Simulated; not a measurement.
# C: single-point calculation

- system: C (P1, 4 atoms in the cell)
- method: DFT LDA+D3(BJ), scalar-relativistic, plane waves, PAW, PAW set soft_1, no spin polarisation

The structure derives from an entry of the Crystallography Open Database. Figures and captions count atoms from 1; the log counts them from 0 in places.

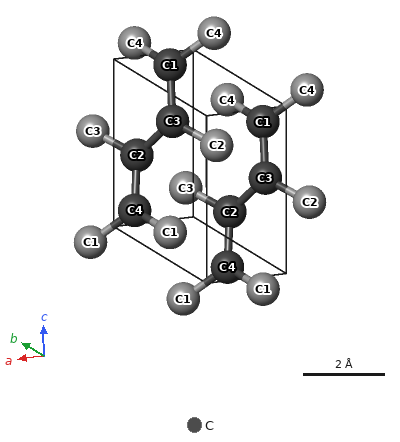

The structure as given in the input (ball-and-stick view of the cell of the calculation, seen at an oblique angle; neighbours outside the cell are drawn fainter; atoms are numbered from 1 in the order of the input). Near neighbours in the crystal (not all of them lie inside the picture): C has 3 C at 1.42 Å.

**Input**
```yaml
crystal:
  lattice:
    - [-1.2230445315, 2.1162144647, 0.0]
    - [-1.2230445315, 0.0, -3.1153734075]
    - [-3.6691335946, -2.1162144647, 0.0]
  atoms:
    - { symbol: C, position: [0.2389873274, 0.0455797016, 0.9053274006] }
    - { symbol: C, position: [0.7612461564, -0.0455797016, 0.4279281048] }
    - { symbol: C, position: [0.2466856077, 0.0128394825, 0.580221172] }
    - { symbol: C, position: [0.7530809085, -0.0128394825, 0.0865233226] }
basis:
  ecutwfc: 520.0
kpoints:
  mp_grid: { grid: [18, 14, 12] }
hamiltonian:
  xc: lda
  pseudopotentials: { kind: paw, paw: { folder: soft_1 } }
  dispersion: d3bj
scf:
  occupations: { method: gaussian, width: 0.15 }
output:
  forces: true
  stress: true
  eigenvalues: true
  write_density: true
  write_potential: true
  elf: true
  volumetric_format: npy
```

Launched with:
```bash
dft run input.yaml --threads 4 --pin off --max-ram 8192MiB --backend cpu --events-out ev --progress --plain --runs-dir out
```

**What the program printed**
```
Warning: [file] the record states the generating functional pbe (its physics header spells it `PBE`), which answers neither for hamiltonian.xc's functional nor for the lda family's — results may be inconsistent (PPs are generated against a specific XC)
Warning: the engine holds no damping parameters fitted to this dispersion correction and functional, so the run takes those fitted to pbe (hamiltonian.dispersion, under Limitations)
Engine: dft, aarch64-unknown-linux-gnu
Pseudopotentials: kind: paw
Pseudopotential: C, paw, valence charge 4, recommended cutoff 420 eV (normal), [file]
Functional definition: SPW92
  exchange = slater_x
  correlation = pw_c
Crystal: 4 atoms, lattice volume = 32.253 Å³
Basis set: ecut = 520 eV, 847 PW (Γ)
Bands: 12, of which v1, the nominal top of the filled ones, is band 8 counted from 1 (7 counted from 0)
Symmetry: 1 space group operations
Space group: P1 (ITA 1), of the structure as read, at distance tolerance 3.2e-5 Å
k-points: 1516 of 3024 (time reversal used)
Non-local potential: C, projectors of the file, l = 0: 2, l = 1: 2, l = 2: 1
PAW form: soft (Blöchl's): semilocal exchange-correlation on the pseudo side does not see the compensation charge
PAW frozen core: C, regenerated for the run's functional, and the local potential with it (the file was generated under x = pbe(κ = 0.804, μ = 0.2195149727645171), c = pbe(β = 0.06672455060314922))
PAW one-centre angular grid: C, 110 points (default); XC on 64 Gauss nodes
Initial density: superposition of atomic densities (chi_scale 0.1, normalization cell)
Initial wavefunctions: pseudopotential atomic-orbital guess
Functional: x = slater, c = lda
SCF iter   1: F=—  HF=-974.602923 eV  |F-HF|=—  |Δ(HF+E_count)|=         —  Δρ=1.37e-1  dr2=5.11e0  ethr=3.10e-3  ⟨swp⟩=5.5  Hψ=101084  notcnv=0
preconditioner: auto → none  [metal: Δε(μ)=0.001 eV  Ē_g=16.201 eV  σ=0.150 eV  W_gap=0.00  n_scr=6 (ndim 8)  ℏωp=26.2 eV  f_vac=0.000  D(μ)=0.06/eV (n_scr^D=0)  sad-step TF]
SCF iter   2: F=—  HF=-973.219378 eV  |F-HF|=—  |Δ(HF+E_count)|=    1.38e0  Δρ=7.95e-2  dr2=2.03e0  ethr=3.10e-3  ⟨swp⟩=2.2  Hψ=46659  notcnv=0
SCF iter   3: F=—  HF=-972.252806 eV  |F-HF|=—  |Δ(HF+E_count)|=   9.67e-1  Δρ=7.30e-3  dr2=7.08e-3  ethr=3.10e-3  ⟨swp⟩=3.3  Hψ=50196  notcnv=0
SCF iter   4: F=—  HF=-972.254265 eV  |F-HF|=—  |Δ(HF+E_count)|=   1.46e-3  Δρ=6.80e-4  dr2=1.01e-4  ethr=4.42e-5  ⟨swp⟩=2.0  Hψ=37419  notcnv=0
SCF iter   5: F=—  HF=-972.254278 eV  |F-HF|=—  |Δ(HF+E_count)|=   1.33e-5  Δρ=1.61e-4  dr2=8.27e-6  ethr=6.30e-7  ⟨swp⟩=2.5  Hψ=29339  notcnv=0
SCF iter   6: F=—  HF=-972.254276 eV  |F-HF|=—  |Δ(HF+E_count)|=   2.07e-6  Δρ=1.42e-5  dr2=3.65e-8  ethr=6.25e-10  ⟨swp⟩=9.4  Hψ=163341  notcnv=0
SCF iter   7: F=-972.254276 eV  HF=-972.254276 eV  |F-HF|=1.03e-9  |Δ(HF+E_count)|=  2.80e-11  Δρ=2.84e-6  dr2=1.77e-9  ethr=2.28e-10  ⟨swp⟩=6.1  Hψ=109725  notcnv=0
SCF 1 converged in 7 iterations: F = -972.254276 eV  dr2 = 1.77e-9
  greatest PAW one-centre occupation: 0.669 electrons in one spin orbital (limit 2), on the C atom at site 2 (counted from 0), in its partial waves of l = 0
```

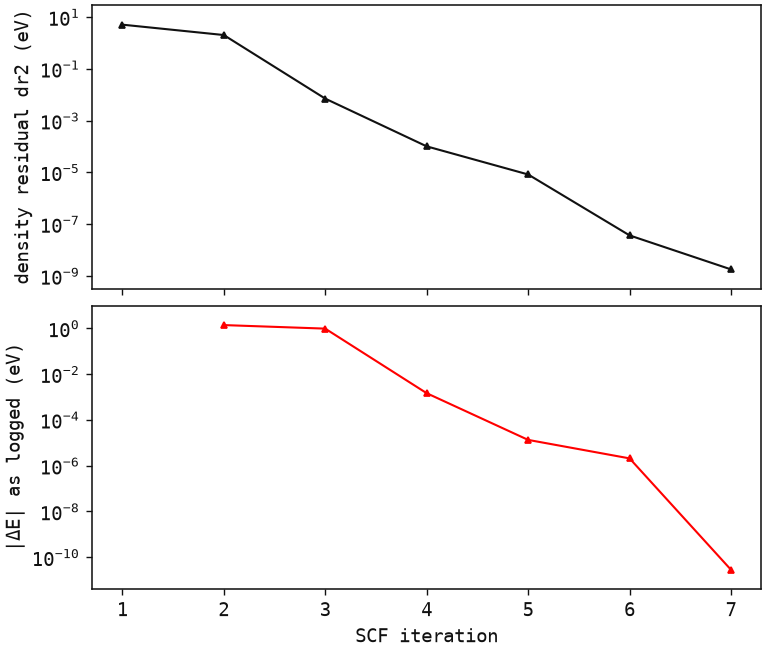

Convergence of the self-consistent field: density residual dr2 and size of the energy change against the SCF iteration. The residual falls at every step.

```
SCF converged after 7 iterations
Free energy (F): -972.254276 eV
Harris-Foulkes:  -972.254276 eV  (|F-HF|=1.03e-9)
Internal energy: -972.253397 eV  (E = F + TS)
E sigma→0 (E₀):  -972.253836 eV
Entropy (-TS):   -0.000879 eV (-0.220 meV/atom)
Fermi energy:    7.848883 eV
--- Per-component energies (eV) ---
  E_band       = -19.947193
  E_kinetic    = 355.090666
  E_local      = -510.149510  (includes V_loc(G=0)·N_el)
  E_nonlocal   = 98.334174
  E_hartree    = 151.041698
  E_xc         = -186.351193
  E_vxc        = -230.463401  (∫ρ·V_xc dr)
  E_paw        = -370.637712  (= ΣΔE_a)
  E_vpaw       = -34.842854  (= ΣTr[D̂ρ^β])
  E_aug_tail   = -0.000005  (compensation charges beyond the density's cutoff)
  E_ewald      = -509.148092
  E_disp       = -0.684753  (pairwise vdW)
  E_core_change = 0.251330  (= ΣΔE_core)
  E_smearing   = -0.000879  (= −TS)
  E_closure    = 0.000000  (closes the sum)
  Σ components = -972.254276   (vs F -972.254276, Δ=0.00e0)
--- Forces (eV/Å), atoms counted from 1 ---
  atom   1  C     -0.26854359    -0.18109714     2.18604209
  atom   2  C     -0.29048056    -0.17801980    -2.17781668
  atom   3  C      0.27754629     0.18136271     1.20026969
  atom   4  C      0.28146969     0.17774922    -1.20849557
  max |Σ_I F_I| component: 8.18e-6 eV/Å
--- Stress (GPa, compression-positive) ---
       -3.767782      -0.422920      -0.371557
       -0.422920      -3.828049      -0.108368
       -0.371557      -0.108368      -2.986464
  P = ⅓ Tr σ = -3.5274 GPa (-35.274 kbar)
--- Band table (eV; the first three rows and the last of 1516) ---
  k-point 0: bands = ["-11.8947", "-6.2102", "-5.4333", "1.6186", "1.7218", "4.4030", "5.1089", "5.5738", "8.9662", "12.8740", "15.5469", "16.0947"]
  k-point 1: bands = ["-11.8504", "-6.8180", "-4.7695", "1.6603", "1.7511", "4.2285", "5.0156", "5.4490", "9.1582", "12.9763", "15.5700", "16.2645"]
  k-point 2: bands = ["-11.7176", "-7.6380", "-3.7830", "1.7844", "1.8399", "3.7758", "4.7553", "5.0866", "9.6737", "13.2791", "15.6322", "16.5621"]
  k-point 1515: bands = ["-6.2400", "-5.9972", "-5.3501", "-5.1656", "1.3246", "1.3587", "4.4240", "5.4706", "8.2425", "9.2870", "15.1871", "15.5386"]
```

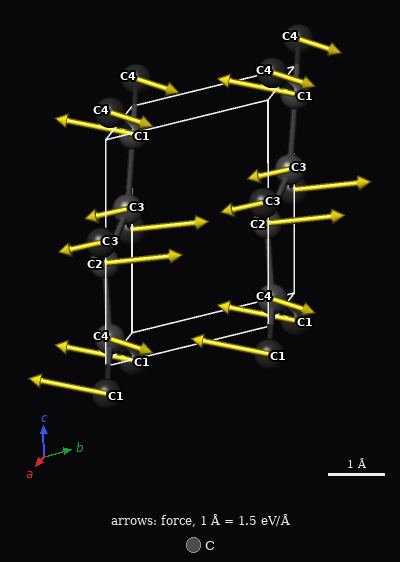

Forces on the atoms as yellow arrows (ball-and-stick view of the cell of the calculation, seen slightly off an axis; neighbours outside the cell are drawn fainter; atoms are numbered from 1 in the order of the input). The largest act on C1 (2.21 eV/Å); C2 (2.20 eV/Å); C4 (1.25 eV/Å); C3 (1.25 eV/Å). The geometry is not a stationary point of this energy.

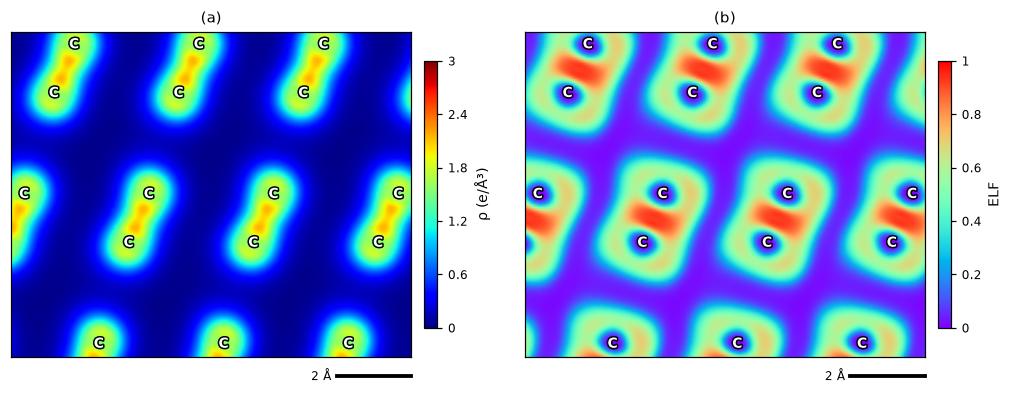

(a) valence pseudo-density; (b) electron localisation function on the (100) plane of the conventional cell. Atoms in the plane: C. C–C (1.42 Å): ρ is about 2 e/Å³ halfway, a local maximum along the line; the ELF peaks at about 0.95 between the atoms, as expected for localised, shared-pair bonding. Away from the nuclei the density in this plane falls to 0.03 e/Å³ at its lowest. In a PAW calculation such maps are meaningful between the atoms, not at the nuclei.

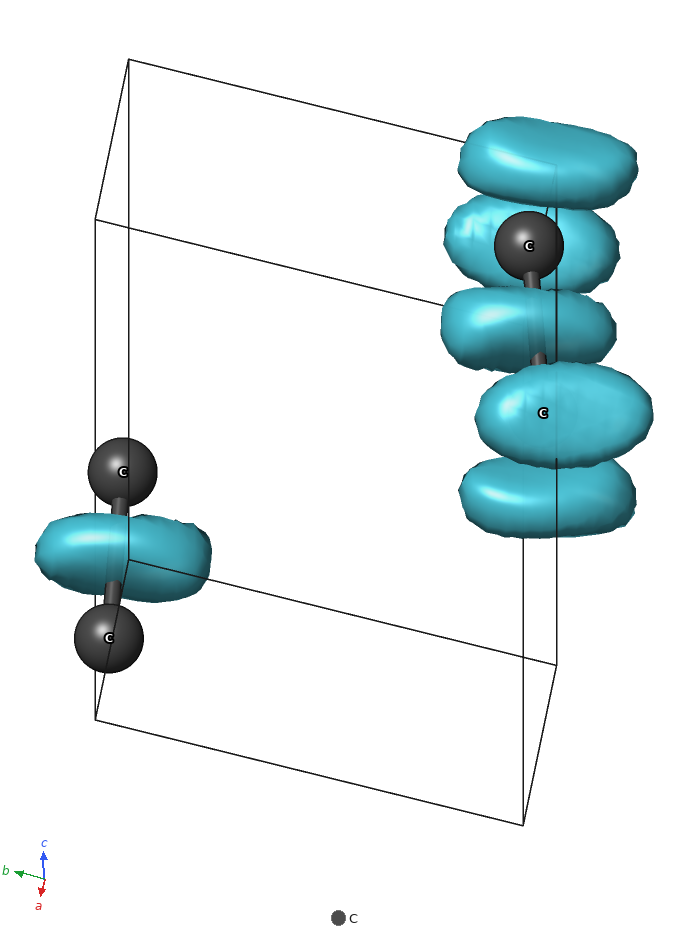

Isosurface of the electron localisation function at 0.8 (cyan), seen at an oblique angle. Core shells and regions of very low density are left out. Sticks mark near contacts. The outline is the cell set on symmetry axes. The ELF exceeds this value in six regions between bonded C–C atoms (shared pairs), counted in one cell of 4 atoms. Along the contacts the grid gives the following. C–C (1.42 Å): the ELF peaks at about 0.95 between the atoms, which marks a covalent bond.

**Results in brief**

- outcome: converged
- space group (tolerance 0.01 Å): P1 (1)
- electrons treated: 16
- free energy: −972.2543 eV
- Fermi energy: 7.849 eV
- gap on the k-point mesh: none (metallic)
- pressure: −3.53 GPa
- largest force (length of the vector): 2.210 eV/Å
- hardware: 4 threads of Arm Neoverse V2, 24 GiB of memory available, shared host
- wall time: 29 s (CPU time 1.9 min)
- peak memory: 1.1 GiB

Notes on the run: the PAW datasets were made with another functional; the dispersion correction has no parameters fitted for this combination and takes those fitted for PBE.
